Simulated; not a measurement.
# Which functional for work functions? 13 faces: bcc metals

Five functionals are run on the same slabs. Which comes nearest to measured work functions, is its error a steady shift or a scatter, and what does it cost?

Measured values are compiled ones, as quoted in “Anisotropic work function of elemental crystals” (2019, arxiv:1902.07811).

**Method.** Plane waves with PAW datasets (the program's set soft_2) at their recommended cutoffs; symmetric slabs of 7 layers (11 for bcc (111)) cut at the tabulated experimental lattice constant, atoms at bulk places, 18 Å of vacuum, k-spacing 0.16 Å⁻¹ (2π included), Fermi-Dirac smearing of 0.1 eV, SCF threshold 1e-9 eV; spin-polarised where the metal is Fe, Co or Ni. The work function is the vacuum level less the Fermi level; differences are formed before rounding. CPU times are from shared hosts of several kinds. For Fe(111) in r2SCAN the value lies over 0.17 eV from that functional's usual offset from PBE, so the magnetic state may differ; it is kept.

What came out:

```tsv
face	measured (eV)	LDA error (eV)	PBEsol error (eV)	r2SCAN error (eV)	PBE error (eV)	RPBE error (eV)
Fe(100)	4.75	−0.50	−0.81	−0.98	−0.89	−1.07
Fe(110)	5.12	−0.04	−0.27	−0.27	−0.38	−0.55
Fe(111)	4.81	−0.59	−0.85	−1.14	−0.94	−1.10
Nb(100)	3.97	+0.01	−0.16	−0.26	−0.25	−0.40
Nb(110)	4.63	+0.16	+0.01	−0.01	−0.09	−0.22
Nb(111)	4.08	−0.39	−0.59	−0.72	−0.67	−0.82
Mo(110)	4.95	+0.01	−0.18	−0.25	−0.29	−0.44
Mo(111)	4.52	−0.51	−0.73	−0.83	−0.81	−0.97
Ta(100)	4.1	+0.13	−0.02	−0.07	−0.10	−0.23
Ta(110)	4.74	+0.27	+0.14	+0.15	+0.05	−0.07
Ta(111)	3.5	+0.27	+0.07	−0.04	0.00	−0.15
W(110)	5.25	−0.08	−0.25	−0.27	−0.35	−0.48
W(111)	4.47	−0.23	−0.43	−0.51	−0.51	−0.66
mean error		−0.11	−0.31	−0.40	−0.40	−0.55
mean absolute error		0.25	0.35	0.42	0.41	0.55
spread about the mean		0.29	0.33	0.39	0.32	0.34
mean absolute error, PBE's relaxation shift added		0.20	0.33	0.40	0.40	0.52
CPU time over PBE's (median, rounded)		1	1	2	1	1
```

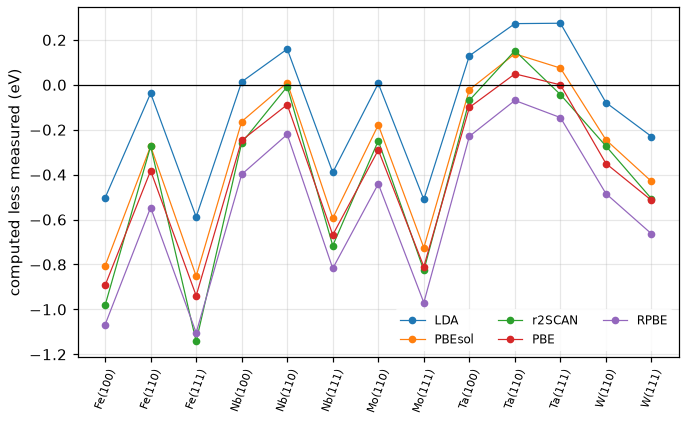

Errors by face.

**Answer.** LDA has the smallest mean absolute error, 0.25 eV. LDA's error is mostly scatter (mean −0.11, spread 0.29 eV), and its worst face is Fe(111). Relaxation moves PBE's values by −0.18 to +0.37 eV; with that shift added to every functional (zero where a face has no relaxed run), the two smallest errors are 0.20 eV (LDA) and 0.33 eV (PBEsol). The mean errors run from −0.55 to −0.11 eV, while the spread about the mean stays between 0.29 and 0.39 eV: the functionals differ from each other mostly by a common shift. PBE is low on average by 0.40 eV. r2SCAN, at its higher cutoff, takes about 2.0 times PBE's time (median) for a mean absolute error of 0.42 eV against PBE's 0.41 eV.

Caveats: Compiled measured values differ between sources by a tenth of an eV or more, which bounds what the ranking can tell. The slabs are unrelaxed and share the tabulated experimental lattice constant; faces that reconstruct, and Cr, whose antiferromagnetism these cells miss, and faces where a run is missing or in doubt, are left out. Spin-orbit coupling is left out. The table is a selection: not every member that was run is listed.

Wall times in the study that this comes from, which may hold more runs than are used here, on shared hosts:

| run | level | formula | atoms | k-mesh | cutoff | hardware | runs | wall time |
| --- | --- | --- | --- | --- | --- | --- | --- | --- |
| SCF | PBE, spin-polarised | Fe | 7 to 11 | 12×12×1 to 14×14×1 | 420 eV to 1320 eV | 4 threads of Arm Neoverse N1 | 6 | 2.4 to 22 min each |
| SCF | LDA, spin-polarised | Fe | 7 to 11 | 12×12×1 to 14×14×1 | 420 eV to 1224.5 eV | 4 threads of Arm Neoverse N1 | 4 | 2.9 to 16 min each |
| SCF | PBEsol, spin-polarised | Fe | 7 to 11 | 12×12×1 to 14×14×1 | 420 eV | 4 threads of Arm Neoverse N1 | 2 | 2.5 to 4.8 min each |
| SCF | RPBE, spin-polarised | Fe | 7 to 11 | 12×12×1 to 14×14×1 | 420 eV | 4 threads of Arm Neoverse N1 | 2 | 2.4 to 5.1 min each |
| SCF | r2SCAN, spin-polarised | Fe | 7 to 11 | 12×12×1 to 14×14×1 | 500 eV | 4 threads of Arm Neoverse N1 | 2 | 7.9 to 14 min each |
| relaxation of atoms | PBE, spin-polarised | Fe | 7 to 11 | 12×12×1 to 14×14×1 | 420 eV | 4 threads of Arm Neoverse N1 | 2 | 6 to 13 min each |
| SCF | PBE, spin-polarised | Fe | 7 | 17×17×1 | 420 eV to 1320 eV | 4 threads of Intel Xeon Platinum 8488C (Sapphire Rapids) | 3 | 4.1 to 6.8 min each |
| SCF | LDA, spin-polarised | Fe | 7 | 17×17×1 | 420 eV to 1224.5 eV | 4 threads of Intel Xeon Platinum 8488C (Sapphire Rapids) | 2 | 4.8 to 11 min each |
| SCF | PBEsol, spin-polarised | Fe | 7 | 17×17×1 | 420 eV | 4 threads of Intel Xeon Platinum 8488C (Sapphire Rapids) | 1 | 3.4 min |
| SCF | RPBE, spin-polarised | Fe | 7 | 17×17×1 | 420 eV | 4 threads of Intel Xeon Platinum 8488C (Sapphire Rapids) | 1 | 3.7 min |
| SCF | r2SCAN, spin-polarised | Fe | 7 | 17×17×1 | 500 eV | 4 threads of Intel Xeon Platinum 8488C (Sapphire Rapids) | 1 | 6 min |
| relaxation of atoms | PBE, spin-polarised | Fe | 7 | 17×17×1 | 420 eV | 4 threads of Intel Xeon Platinum 8488C (Sapphire Rapids) | 1 | 9.8 min |
| SCF | PBE | Nb; Ta | 7 | 12×12×1 to 15×15×1 | 420 eV to 1290 eV | 2 threads of Arm Neoverse N1 | 12 | 57 s to 21 min each |
| SCF | LDA | Nb; Ta | 7 | 12×12×1 to 15×15×1 | 420 eV to 1115.7 eV | 2 threads of Arm Neoverse N1 | 8 | 56 s to 8.8 min each |
| SCF | PBEsol | Nb; Ta | 7 | 12×12×1 to 15×15×1 | 420 eV | 2 threads of Arm Neoverse N1 | 4 | 59 s to 2.2 min each |
| SCF | RPBE | Nb; Ta | 7 | 12×12×1 to 15×15×1 | 420 eV | 2 threads of Arm Neoverse N1 | 4 | 59 s to 2.3 min each |
| SCF | r2SCAN | Nb; Ta | 7 | 12×12×1 to 15×15×1 | 500 eV | 2 threads of Arm Neoverse N1 | 4 | 2.4 to 4.2 min each |
| relaxation of atoms | PBE | Nb; Ta | 7 | 12×12×1 to 15×15×1 | 420 eV | 2 threads of Arm Neoverse N1 | 4 | 3.7 to 6.1 min each |
| SCF | PBE, spin-orbit | Nb; Ta | 7 | 12×12×1 to 15×15×1 | 420 eV | 2 threads of Arm Neoverse N1 | 4 | 13 to 21 min each |
| SCF | PBE | various | 7 to 11 | 10×10×1 to 16×16×1 | 420 eV to 1800 eV | 4 threads of Arm Neoverse N1 | 15 | 60 s to 23 min each |
| SCF | LDA | various | 7 to 11 | 10×10×1 to 16×16×1 | 420 eV to 1115.7 eV | 4 threads of Arm Neoverse N1 | 10 | 61 s to 6.2 min each |
| SCF | PBEsol | various | 7 to 11 | 10×10×1 to 16×16×1 | 420 eV | 4 threads of Arm Neoverse N1 | 5 | 65 s to 1.7 min each |
| SCF | RPBE | various | 7 to 11 | 10×10×1 to 16×16×1 | 420 eV | 4 threads of Arm Neoverse N1 | 5 | 63 s to 1.7 min each |
| SCF | r2SCAN | various | 7 to 11 | 10×10×1 to 16×16×1 | 500 eV | 4 threads of Arm Neoverse N1 | 5 | 2.3 to 3.1 min each |
| relaxation of atoms | PBE | various | 7 to 11 | 10×10×1 to 16×16×1 | 420 eV | 4 threads of Arm Neoverse N1 | 5 | 3.6 to 4.6 min each |
| SCF | PBE, spin-orbit | various | 7 to 11 | 10×10×1 to 16×16×1 | 420 eV | 4 threads of Arm Neoverse N1 | 5 | 12 to 16 min each |
| SCF | PBE | W | 11 | 11×11×1 | 420 eV to 1290 eV | 4 threads of Intel Xeon 6975P-C (Granite Rapids) | 3 | 39 s to 3.8 min each |
| SCF | LDA | W | 11 | 11×11×1 | 420 eV to 952.4 eV | 4 threads of Intel Xeon 6975P-C (Granite Rapids) | 2 | 41 s to 2 min each |
| SCF | PBEsol | W | 11 | 11×11×1 | 420 eV | 4 threads of Intel Xeon 6975P-C (Granite Rapids) | 1 | 42 s |
| SCF | RPBE | W | 11 | 11×11×1 | 420 eV | 4 threads of Intel Xeon 6975P-C (Granite Rapids) | 1 | 40 s |
| SCF | r2SCAN | W | 11 | 11×11×1 | 500 eV | 4 threads of Intel Xeon 6975P-C (Granite Rapids) | 1 | 73 s |
| relaxation of atoms | PBE | W | 11 | 11×11×1 | 420 eV | 4 threads of Intel Xeon 6975P-C (Granite Rapids) | 1 | 2.3 min |
| SCF | PBE, spin-orbit | W | 11 | 11×11×1 | 420 eV | 4 threads of Intel Xeon 6975P-C (Granite Rapids) | 1 | 5.5 min |

[Logs are printed without paths, hosts, clocks, repeated set-up lines and the standing remarks that a program may print on its own settings, such as how far it seeks lower states.]
